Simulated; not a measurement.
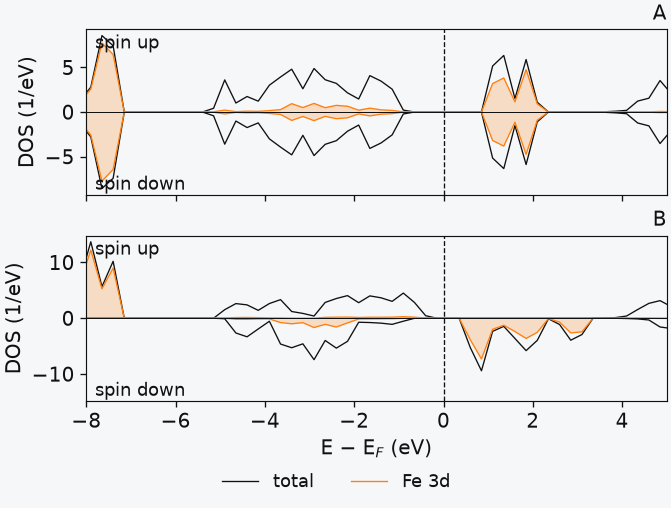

Spin-resolved densities of states of KFeS2, space group C2/c, 8 atoms in the cell, in two magnetic states on the same cell (spin down negative; each from its own Fermi level). DFT with r2SCAN, PAW plane waves, Ueff = 4.03 eV on Fe d, spin-polarised, 3×3×4 k mesh, 500 eV cutoff, Fermi-Dirac smearing of 0.1 eV.

Question: Which panel is which state: ferromagnetic and antiferromagnetic?

Answer: A is antiferromagnetic (net moment 0.0 μB, local moments 8.2 μB in all, gap 1.79 eV); B is ferromagnetic (net moment 10.0 μB, local moments 10.0 μB in all, gap 0.83 eV). Unequal spin channels mark a net moment; equal ones mean that moments cancel or are absent.

Question: Which of these states is lowest in energy?

Answer: The antiferromagnetic one; the ferromagnetic state lies 119 meV an atom higher. Other orders weren't compared here.

Of two timed runs behind this (inputs of 8 atoms), the shorter took 1.8 min of wall time and the longer 3.2 min, on one thread (processor not recorded). The program was a development build.
